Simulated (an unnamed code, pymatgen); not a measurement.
**FeBiO3: is the PBE cell converged?**

The experiment: a structure determination of FeBiO3 (doi:10.1107/S0108768107023956, 2007; from the Crystallography Open Database) gives coordinates of symmetry R3c and, in the standard setting, a = 5.5788 Å, c = 13.8693 Å, at 298 K. Of 3 other database entries left by a screen for date, conditions and known doubts (one for each paper, copies merged, outliers from papers on other subjects dropped), 3 agree within 0.3 % on the edges; their volumes differ by -0.8 to +0.2 %. An edge of 5.5775 Å at 300 K is reported in arxiv:1201.1586. The database also has entries of this formula in R-3m and P1, which weren't examined. The runs start from another database entry of the same phase, one of these (a = 5.5797 Å, c = 13.8721 Å). The calculations give a static lattice, without the thermal and zero-point expansion that the measured cell holds, so a cell somewhat smaller than measured can be the better one. Measured, FeBiO3 is antiferromagnetic below 650 K (arxiv:0905.1891), and the spin runs start from parallel moments. Before PBE is judged against this, how far do numerical settings move its result?

Calculated with the unnamed code; plane-wave DFT, scalar-relativistic, without spin-orbit coupling; levels PBE, program as each step says.

In doubt: warnings of the run leave room for a lower electronic state (step 3), so energies may not be the lowest and differences between runs may mislead.

### Step 1. The starting structure

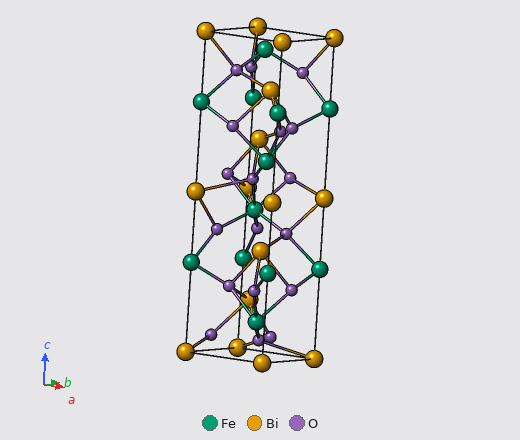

The cell as given, slightly off an axis (iron teal, bismuth orange, oxygen purple). This picture shows the conventional cell, with its axes. Bonds to atoms that aren't drawn are left out. Some periodic images of atoms are drawn too.

### Step 2. PBE, the base run

The work starts with PBE at the base settings of this series. The cutoff is 420 eV.

Contents of input.yaml:

```yaml
crystal:
  lattice:
    - [2.789865, 1.6107293088, 4.6240266667]
    - [-2.789865, 1.6107293088, 4.6240266667]
    - [0.0, -3.2214586175, 4.6240266667]
  atoms:
    - { symbol: Fe, position: [0.2208, 0.2208, 0.2208], spin: 3.0 }
    - { symbol: Fe, position: [0.7208, 0.7208, 0.7208], spin: 3.0 }
    - { symbol: Bi, position: [0.0, 0.0, 0.0] }
    - { symbol: Bi, position: [0.5, 0.5, 0.5] }
    - { symbol: O, position: [0.3977, 0.5231, 0.9343] }
    - { symbol: O, position: [0.9343, 0.3977, 0.5231] }
    - { symbol: O, position: [0.5231, 0.9343, 0.3977] }
    - { symbol: O, position: [0.4343, 0.0231, 0.8977] }
    - { symbol: O, position: [0.0231, 0.8977, 0.4343] }
    - { symbol: O, position: [0.8977, 0.4343, 0.0231] }
magnetization:
  spin_polarized: true
kpoints:
  mp_grid: { grid: [6, 6, 6] }
scf:
  occupations: { method: fermi_dirac, width: 0.05 }
hamiltonian:
  xc: pbe
  pseudopotentials: { kind: paw, paw: { folder: soft_1 } }
relax:
  f_tol: 0.01
  max_steps: 60
  cell: { stress_tol: 0.02 }
output:
  forces: true
  stress: true
  write_density: true
  write_potential: true
  elf: true
  volumetric_format: npy
```

The run is started by

```bash
$ dft run input.yaml --threads 4 --pin off --max-ram 16384MiB --backend cpu --events-out ev --progress --plain --runs-dir out
```

Numbers of over 12 decimals in the logs are rounded to 6 here.

The log of the run:

```text
Engine: dft, aarch64-unknown-linux-gnu
Pseudopotentials: kind: paw
Pseudopotential: Fe, paw, valence charge 16, recommended cutoff 420 eV (normal), soft_1/Fe.paw
Pseudopotential: Bi, paw, valence charge 15, recommended cutoff 420 eV (normal), soft_1/Bi.paw
Pseudopotential: O, paw, valence charge 6, recommended cutoff 420 eV (normal), soft_1/O.paw
Functional definition: PBE
  parameter kappa = 0.804
  parameter beta = 0.066725
  exchange = pbe_x(kappa = kappa, mu = beta*pi^2/3)
  correlation = pbe_c(beta = beta)
Crystal: 10 atoms, lattice volume = 124.674 Å³
Basis set: ecut = 420 eV, 2433 PW (Γ), exchange–correlation on 80×80×80 points (8 copies of the dense FFT grid, shifted against one another)
Bands: 63, of which v1, the nominal top of the filled ones, is band 49 counted from 1 (48 counted from 0)
Symmetry: 6 space group operations
Space group: R3c (ITA 161), of the structure as read, at distance tolerance 5.0e-5 Å
Magnetic group: BNS 161.69 (UNI 1299), of the structure as read, at distance tolerance 5.0e-5 Å
k-points: 32 of 216 (time reversal used)
Non-local potential: Fe, projectors of the file, l = 0: 3, l = 1: 2, l = 2: 3, l = 3: 1
Non-local potential: Bi, projectors of the file, l = 0: 2, l = 1: 2, l = 2: 2, l = 3: 1
Non-local potential: O, projectors of the file, l = 0: 2, l = 1: 2, l = 2: 1
PAW form: soft (Blöchl's): semilocal exchange-correlation on the pseudo side does not see the compensation charge
PAW one-centre angular grid: Fe, 590 points (default); XC on 64 Gauss nodes
PAW one-centre angular grid: Bi, 590 points (default); XC on 64 Gauss nodes
PAW one-centre angular grid: O, 110 points (default); XC on 64 Gauss nodes
Initial density: superposition of atomic densities (chi_scale 0.1, normalization cell, long waves kept (reshape's long-wave potential 0.01 eV rms))
Starting moments: Σ|m| = 6 μB on 2 of 10 sites
Initial wavefunctions: pseudopotential atomic-orbital guess
Functional: x = pbe(κ = 0.804, μ = 0.219515), c = pbe(β = 0.066725)
SCF iter   1: F=—  HF=-37160.073462 eV  |F-HF|=—  |Δ(HF+E_count)|=         —  Δρ=6.26e-2 (↑6.26e-2 ↓3.12e-2)  dr2=9.62e0  dr2_m=6.43e-1  M=6.918 μB ∫|m|=6.928 μB  β_m=0.30  ethr=3.10e-3  ⟨swp⟩=6.0  Hψ=14303  notcnv=0  defer=8
Mixer restart at iter 1: flushing history
preconditioner: auto → Kerker (q_TF=auto, 2.621 Å⁻¹)  [metal: Δε(μ)=0.009 eV  Ē_g=14.954 eV  σ=0.050 eV  W_gap=0.04  n_scr=32 (ndim 8)  ℏωp=30.1 eV  f_vac=0.000  D(μ)=9.33/eV (n_scr^D=112)]
spin=Collinear: Kerker preconditioning applied to the charge; magnetization (m = ρ↑ − ρ↓) channel mixes plain (no charge-response kernel on spin).
SCF iter   2: F=—  HF=-37160.609238 eV  |F-HF|=—  |Δ(HF+E_count)|=   5.36e-1  Δρ=3.51e-2 (↑3.51e-2 ↓1.98e-2)  dr2=3.17e0  dr2_m=3.60e-1  M=7.013 μB ∫|m|=7.023 μB  β_m=0.43  ethr=3.10e-3  ⟨swp⟩=2.2  Hψ=7833  notcnv=0  defer=198
SCF iter   3: F=—  HF=-37160.663772 eV  |F-HF|=—  |Δ(HF+E_count)|=   5.45e-2  Δρ=1.68e-2 (↑1.68e-2 ↓1.27e-2)  dr2=1.07e0  dr2_m=1.01e-1  M=7.177 μB ∫|m|=7.191 μB  β_m=0.57  ethr=3.10e-3  ⟨swp⟩=1.9  Hψ=5227  notcnv=0  defer=205
SCF iter   4: F=—  HF=-37160.479274 eV  |F-HF|=—  |Δ(HF+E_count)|=   1.84e-1  Δρ=7.55e-3 (↑4.75e-3 ↓7.55e-3)  dr2=1.33e-1  dr2_m=1.11e-2  M=7.418 μB ∫|m|=7.444 μB  β_m=0.78  ethr=1.10e-3  ⟨swp⟩=2.6  Hψ=7280  notcnv=0  defer=208
SCF iter   5: F=—  HF=-37160.597199 eV  |F-HF|=—  |Δ(HF+E_count)|=         —  Δρ=1.72e-2 (↑8.44e-3 ↓1.72e-2)  dr2=1.51e-1  dr2_m=1.73e-1  M=8.034 μB ∫|m|=8.048 μB  β_m=0.78  ethr=1.36e-4  ⟨swp⟩=2.4  Hψ=7053  notcnv=0  defer=218
Mixer restart at iter 5: flushing history
SCF iter   6: F=—  HF=-37160.632674 eV  |F-HF|=—  |Δ(HF+E_count)|=   3.55e-2  Δρ=1.04e-2 (↑1.04e-2 ↓6.97e-3)  dr2=1.79e-2  dr2_m=7.72e-2  M=8.273 μB ∫|m|=8.284 μB  β_m=0.89  ethr=1.36e-4  ⟨swp⟩=2.5  Hψ=7950  notcnv=0  defer=218
SCF iter   7: F=—  HF=-37160.626029 eV  |F-HF|=—  |Δ(HF+E_count)|=   6.65e-3  Δρ=6.82e-3 (↑1.95e-3 ↓6.82e-3)  dr2=5.29e-2  dr2_m=1.60e-2  M=8.426 μB ∫|m|=8.436 μB  β_m=0.95  ethr=1.83e-5  ⟨swp⟩=2.5  Hψ=8556  notcnv=0  defer=218
SCF iter   8: F=—  HF=-37160.612439 eV  |F-HF|=—  |Δ(HF+E_count)|=   1.36e-2  Δρ=3.06e-3 (↑1.16e-3 ↓3.06e-3)  dr2=4.72e-3  dr2_m=4.57e-3  M=8.518 μB ∫|m|=8.529 μB  β_m=0.97  ethr=1.83e-5  ⟨swp⟩=2.0  Hψ=7834  notcnv=0  defer=218
SCF iter   9: F=—  HF=-37160.613014 eV  |F-HF|=—  |Δ(HF+E_count)|=   5.76e-4  Δρ=3.27e-4 (↑1.83e-4 ↓3.27e-4)  dr2=2.50e-4  dr2_m=1.08e-5  M=8.462 μB ∫|m|=8.473 μB  β_m=0.92  ethr=4.81e-6  ⟨swp⟩=2.2  Hψ=6742  notcnv=0  defer=218
SCF iter  10: F=—  HF=-37160.613048 eV  |F-HF|=—  |Δ(HF+E_count)|=   3.40e-5  Δρ=2.44e-4 (↑2.01e-4 ↓2.44e-4)  dr2=4.07e-5  dr2_m=5.06e-5  M=8.451 μB ∫|m|=8.462 μB  β_m=0.96  ethr=2.55e-7  ⟨swp⟩=2.0  Hψ=6050  notcnv=0  defer=218
SCF iter  11: F=—  HF=-37160.613049 eV  |F-HF|=—  |Δ(HF+E_count)|=   8.02e-7  Δρ=3.19e-5 (↑2.05e-5 ↓3.19e-5)  dr2=4.27e-6  dr2_m=1.17e-7  M=8.455 μB ∫|m|=8.466 μB  β_m=0.98  ethr=4.16e-8  ⟨swp⟩=2.0  Hψ=5596  notcnv=0  defer=218
SCF iter  12: F=—  HF=-37160.613050 eV  |F-HF|=—  |Δ(HF+E_count)|=   1.07e-6  Δρ=4.61e-5 (↑4.53e-5 ↓4.61e-5)  dr2=3.87e-7  dr2_m=2.24e-6  M=8.456 μB ∫|m|=8.468 μB  β_m=0.99  ethr=4.36e-9  ⟨swp⟩=2.0  Hψ=6348  notcnv=0  defer=218
[...]
relax step  10: F+E_penalty+E_count = -37160.72105085 eV  Δ(F+E_penalty+E_count) = -8.769e-3 eV  max|allowed force component| = 4.847e-2 eV/Å  Δτ_max = 0.0230 Å  P = -0.517 GPa  Ω = 123.903 Å³  energy of the carried Pulay correction = +1.874e-3 eV  (14 SCF iters, accepted)
relax step  11: F+E_penalty+E_count = -37160.72320309 eV  Δ(F+E_penalty+E_count) = -2.152e-3 eV  max|allowed force component| = 2.674e-2 eV/Å  Δτ_max = 0.0035 Å  P = +0.585 GPa  Ω = 122.993 Å³  energy of the carried Pulay correction = +4.098e-3 eV  (8 SCF iters, dr2 threshold 7.32e-7 eV, rejected (line search))
relax step  12: F+E_penalty+E_count = -37160.72274771 eV  Δ(F+E_penalty+E_count) = -1.697e-3 eV  max|allowed force component| = 8.659e-3 eV/Å  Δτ_max = 0.0035 Å  P = -0.012 GPa  Ω = 123.553 Å³  energy of the carried Pulay correction = +2.727e-3 eV  (12 SCF iters, accepted)
relax step  13: F+E_penalty+E_count = -37160.72011519 eV  Δ(F+E_penalty+E_count) = +2.633e-3 eV  max|allowed force component| = 8.791e-3 eV/Å  Δτ_max = 0.0000 Å  P = -0.043 GPa  Ω = 123.553 Å³  stress off target by 4.83e-2 GPa  SCF on the basis re-selected at this cell (its energy is not comparable with the rows above)  (10 SCF iters)
relax step  14: F+E_penalty+E_count = -37160.72022784 eV  Δ(F+E_penalty+E_count) = -1.127e-4 eV  max|allowed force component| = 3.705e-3 eV/Å  Δτ_max = 0.0009 Å  P = +0.005 GPa  Ω = 123.514 Å³  energy of the carried Pulay correction = +9.784e-5 eV  (8 SCF iters, dr2 threshold 5.83e-9 eV, accepted)
relax step  15: F+E_penalty+E_count = -37160.72021999 eV  Δ(F+E_penalty+E_count) = +7.851e-6 eV  max|allowed force component| = 3.702e-3 eV/Å  Δτ_max = 0.0000 Å  P = +0.004 GPa  Ω = 123.514 Å³  stress off target by 7.16e-3 GPa  SCF on the basis re-selected at this cell (its energy is not comparable with the rows above)  (6 SCF iters)
basis re-selected at this cell: Δ(F+E_penalty+E_count) = +7.851e-6 eV, ΔP = -0.001 GPa vs the last step (what re-selecting the basis moved, of the pressure what is left beyond the Pulay correction that the steps carried, after the strain that the cell walked since its last selection, with what the two solves' SCF thresholds leave and, on support functions, any second-order correction that the steps lacked; it is no m [...]
SCF converged after 6 iterations
Magnetization: 7.4958 μB (52.7479 up, 45.2521 down)
Absolute magnetization: 7.5204 μB (∫|ρ↑−ρ↓|, with the PAW one-centre terms)
Spin contamination: 0.0784 ħ² per cell (⟨S²⟩ above its minimum at these occupations)
Per-site moments (μB) at R_I (Å): [(3.030273, 0.817038), (3.030273, 0.817038), (0.013442, 0.971276), (0.013442, 0.971276), (0.117173, 0.817038), (0.117173, 0.817038), (0.117173, 0.817038), (0.117173, 0.817038), (0.117173, 0.817038), (0.117173, 0.817038)]
Free energy (F): -37160.720220 eV
Harris-Foulkes:  -37160.720220 eV  (|F-HF|=1.46e-11)
Internal energy: -37160.674157 eV  (E = F + TS)
E sigma→0 (E₀):  -37160.697188 eV
Entropy (-TS):   -0.046063 eV (-4.606 meV/atom)
Fermi energy:    12.389357 eV
--- Per-component energies (eV) ---
  E_band       = -712.042684
  E_kinetic    = 2152.358047
  E_local      = -9611.330660  (includes V_loc(G=0)·N_el)
  E_nonlocal   = 1715.282719
  E_hartree    = 3798.953980
  E_xc         = -952.921560
  E_vxc        = -1092.216689  (∫ρ·V_xc dr)
  E_paw        = -25052.571970  (= ΣΔE_a)
  E_vpaw       = -1474.046438  (= ΣTr[D̂ρ^β])
  E_aug_tail   = 0.002553  (compensation charges beyond the density's cutoff)
  E_ewald      = -9210.447264
  E_smearing   = -0.046063  (= −TS)
  E_closure    = 0.000000  (closes the sum)
  Σ components = -37160.720220   (vs F -37160.720220, Δ=0.00e0)
--- Forces (eV/Å), atoms counted from 1 ---
  atom   1  Fe     0.00000000    -0.00000000    -0.00219917
  atom   2  Fe     0.00000000    -0.00000000    -0.00219917
  atom   3  Bi    -0.00000000    -0.00000000    -0.00038078
  atom   4  Bi     0.00000000    -0.00000000    -0.00038078
  atom   5  O     -0.00001056     0.00370166     0.00085997
  atom   6  O     -0.00320045    -0.00185997     0.00085997
  atom   7  O      0.00321101    -0.00184168     0.00085997
  atom   8  O     -0.00321101    -0.00184168     0.00085997
  atom   9  O      0.00001056     0.00370166     0.00085997
  atom  10  O      0.00320045    -0.00185997     0.00085997
  max |Σ_I F_I| component: 7.12e-8 eV/Å
--- Stress (GPa, compression-positive) ---
        0.007155      -0.000000       0.000000
       -0.000000       0.007155      -0.000000
        0.000000      -0.000000      -0.002261
  P = ⅓ Tr σ = 0.0040 GPa (0.040 kbar)
--- Band table (eV; the first three rows and the last of 64) ---
  k-point 0 ↑: bands = [... 45 lower, 9.7003, 9.7994, 9.7994, 10.2322, 10.3616, 10.4361, 10.4361, 13.3435, ... 10 higher]
  k-point 1 ↑: bands = [... 45 lower, 9.6764, 9.8018, 9.9241, 10.3194, 10.4843, 10.7777, 10.7823, 13.1368, ... 10 higher]
  k-point 2 ↑: bands = [... 45 lower, 9.6170, 9.7068, 9.9250, 10.6280, 10.6322, 11.3015, 11.4005, 12.6142, ... 10 higher]
  k-point 31 ↓: bands = [... 45 lower, 12.6136, 12.6409, 12.6409, 12.6409, 12.6409, 14.3867, 14.3867, 14.3867, ... 10 higher]
--- Relaxed structure (13 steps of the walk, 10 accepted, 2 SCFs on fresh bases) ---
  F+E_penalty+E_count = -37160.72021999 eV   max|allowed force component| = 3.702e-3 eV/Å   (the final SCF, on the basis selected at the relaxed cell)
  cell:  # Å, volume = 123.5137 Å³
    - [2.779385, 1.604678, 4.615589]
    - [-2.779385, 1.604678, 4.615589]
    - [8.957017261047373e-19, -3.209357, 4.615589]
  atoms:
    - { symbol: Fe, position: [0.215390, 0.215390, 0.215390] }
    - { symbol: Fe, position: [0.715390, 0.715390, 0.715390] }
    - { symbol: Bi, position: [-0.00413225, -0.00413225, -0.00413225] }
    - { symbol: Bi, position: [0.495868, 0.495868, 0.495868] }
    - { symbol: O, position: [0.395766, 0.526638, 0.942238] }
    - { symbol: O, position: [0.942238, 0.395766, 0.526638] }
    - { symbol: O, position: [0.526638, 0.942238, 0.395766] }
    - { symbol: O, position: [0.442238, 0.026638, 0.895766] }
    - { symbol: O, position: [0.026638, 0.895766, 0.442238] }
    - { symbol: O, position: [0.895766, 0.442238, 0.026638] }
```

Wall time 5 min (4 threads of Arm Neoverse V1, shared host); peak memory 0.74 GiB; 20 min of CPU time.

The steps of the relaxation:

| step | energy less that of the first step (eV) | largest force component (eV/Å) | pressure (GPa) | volume (Å³) |
| --- | --- | --- | --- | --- |
| 1 | 0.0000 | 0.3750 | 3.83 | 124.67 |
| 2 | -0.0490 | 0.1609 | 0.16 | 127.65 |
| 3 | -0.0577 | 0.1268 | 0.03 | 127.79 |
| 4 | -0.0664 | 0.0821 | -0.02 | 127.58 |
| 5 | -0.0774 | 0.0986 | -0.35 | 126.45 |
| 6 | -0.0844 | 0.1095 | -0.51 | 125.60 |
| 7 | -0.0992 | 0.1175 | -0.70 | 124.38 |
| 8 | 0.3370 | 1.7927 | 6.26 | 114.10 |
| 9 | -0.0930 | 0.2348 | 2.25 | 121.39 |
| 10 | -0.1080 | 0.0485 | -0.52 | 123.90 |
| 11 | -0.1102 | 0.0267 | 0.59 | 122.99 |
| 12 | -0.1097 | 0.0087 | -0.01 | 123.55 |
| 13* | -0.1071 | 0.0088 | -0.04 | 123.55 |
| 14 | -0.1072 | 0.0037 | 0.00 | 123.51 |
| 15* | -0.1072 | 0.0037 | 0.00 | 123.51 |

Relaxation steps marked * repeat the geometry before them on a plane-wave basis chosen anew for their cell, so energy and pressure can jump there. Relaxation steps 8, 9, 11 were tried and not accepted.

The run keeps the 6 symmetry operations that it works with, so distortions that break them were not tested.

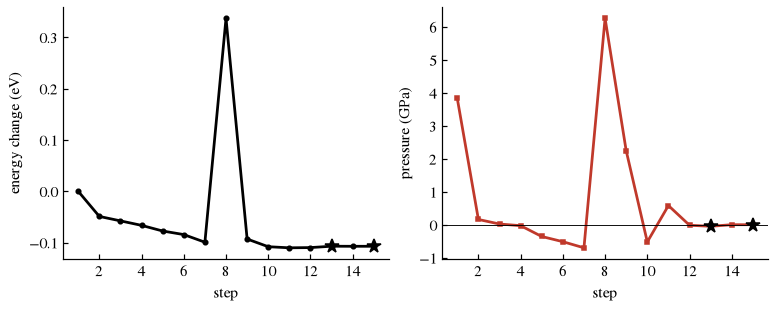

Energy and pressure along the relaxation. Stars mark steps on a basis chosen anew.

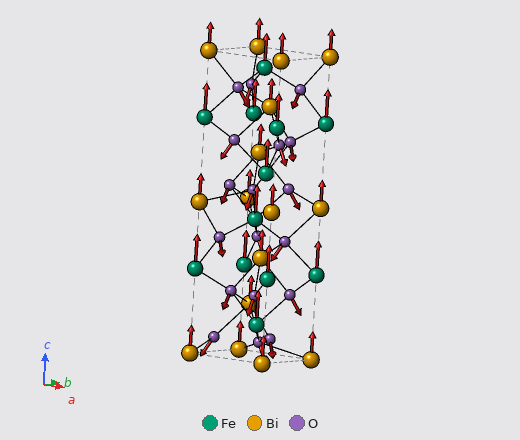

Displacements in the relaxation, exaggerated, measured against the changing cell; the longest in the cell stands for 0.07 Å. Bonds to atoms that aren't drawn are left out. Some periodic images of atoms are drawn too.

| conventional cell, symmetrised | before | after | change |
| --- | --- | --- | --- |
| a (Å) | 5.580 | 5.559 | -0.4 % |
| b (Å) | 5.580 | 5.559 | -0.4 % |
| c (Å) | 13.872 | 13.847 | -0.2 % |
| volume (Å³/atom) | 12.47 | 12.35 | -0.9 % |

The atoms that moved most (Å, as changes of fractional coordinates times the final cell):

| atom | dx | dy | dz | length |
| --- | --- | --- | --- | --- |
| Fe2 | 0.000 | 0.000 | -0.075 | 0.075 |
| Fe1 | 0.000 | 0.000 | -0.075 | 0.075 |
| Bi4 | 0.000 | 0.000 | -0.057 | 0.057 |
| Bi3 | 0.000 | 0.000 | -0.057 | 0.057 |
| O8 | 0.012 | 0.025 | 0.044 | 0.052 |
| O10 | -0.027 | -0.002 | 0.044 | 0.052 |
| O9 | 0.015 | -0.023 | 0.044 | 0.052 |
| O5 | -0.015 | -0.023 | 0.044 | 0.052 |

The relaxed structure:

```xyz
10
Lattice="2.7794 1.6047 4.6156 -2.7794 1.6047 4.6156 0.0000 -3.2094 4.6156" Properties=species:S:1:pos:R:3 pbc="T T T"
Fe    0.0000    0.0000    2.9825
Fe    0.0000    0.0000    9.9058
Bi    0.0000    0.0000   -0.0572
Bi    0.0000    0.0000    6.8662
O    -0.3637   -1.5438    8.6064
O     1.5189    0.4569    8.6064
O    -1.1551    1.0869    8.6064
O     1.1551   -2.1224    6.2986
O    -2.4156    0.0609    6.2986
O     1.2605    2.0616    6.2986
```

Conventional cell: a = 5.5588 Å (-0.36 %), c = 13.8468 Å (-0.16 %); volume 12.351 Å³ an atom; total moment 7.50 μB a primitive cell.

PBE: volume error -0.9 %. Part of it may come from the ferromagnetic order that the start imposes.

### Step 3. PBE, k-mesh 3×3×3

This run takes the base input with another k-mesh, to see whether the cell has converged in Brillouin-zone sampling.

Edit input.yaml of step 2 so:

```diff
@@ -19,3 +19,3 @@
 kpoints:
-  mp_grid: { grid: [6, 6, 6] }
+  mp_grid: { grid: [3, 3, 3] }
 scf:
@@ -32,5 +32 @@
   stress: true
-  write_density: true
-  write_potential: true
-  elf: true
-  volumetric_format: npy
```

The log of the run:

```text
[...]
Crystal: 10 atoms, lattice volume = 124.674 Å³
Basis set: ecut = 420 eV, 2433 PW (Γ), exchange–correlation on 80×80×80 points (8 copies of the dense FFT grid, shifted against one another)
Bands: 63, of which v1, the nominal top of the filled ones, is band 49 counted from 1 (48 counted from 0)
Symmetry: 6 space group operations
[...]
- { symbol: Bi, position: [0.500731, 0.500731, 0.500731] }
    - { symbol: O, position: [0.383681, 0.533422, 0.935939] }
    - { symbol: O, position: [0.935939, 0.383681, 0.533422] }
    - { symbol: O, position: [0.533422, 0.935939, 0.383681] }
    - { symbol: O, position: [0.435939, 0.033422, 0.883681] }
    - { symbol: O, position: [0.033422, 0.883681, 0.435939] }
    - { symbol: O, position: [0.883681, 0.435939, 0.033422] }
[key lines of the parts left out:]
SCF converged after 9 iterations
Magnetization: 9.4178 μB (53.7089 up, 44.2911 down)
Free energy (F): -37160.700829 eV
Fermi energy:    11.384942 eV
P = ⅓ Tr σ = 0.0135 GPa (0.135 kbar)
```

Elapsed: 42 s, on 4 threads; peak memory 0.52 GiB.

Conventional cell: a = 5.6326 Å (+0.96 %), c = 14.1675 Å (+2.15 %); volume 12.975 Å³ an atom; total moment 9.42 μB a primitive cell.

PBE, k-mesh 3×3×3: volume error +4.1 %, against -0.9 % for PBE; the final pressure is +0.01 GPa. The moment changes too, from 7.50 to 9.42 μB, and moment and volume are coupled.

The run may have ended on a magnetic or orbital state above the lowest, so it is left out of the comparison.

(Continued in part 2 of 2.)

[Logs are printed without paths, hosts, clocks, repeated set-up lines and the standing remarks that a program may print on its own settings, such as how far it seeks lower states.]

[Hosts, paths, dates, database ids (printed as entryN), source tags and the programs' standing remarks are cut or masked in the printed files.]

[Quantum ESPRESSO's closing line is left out.]
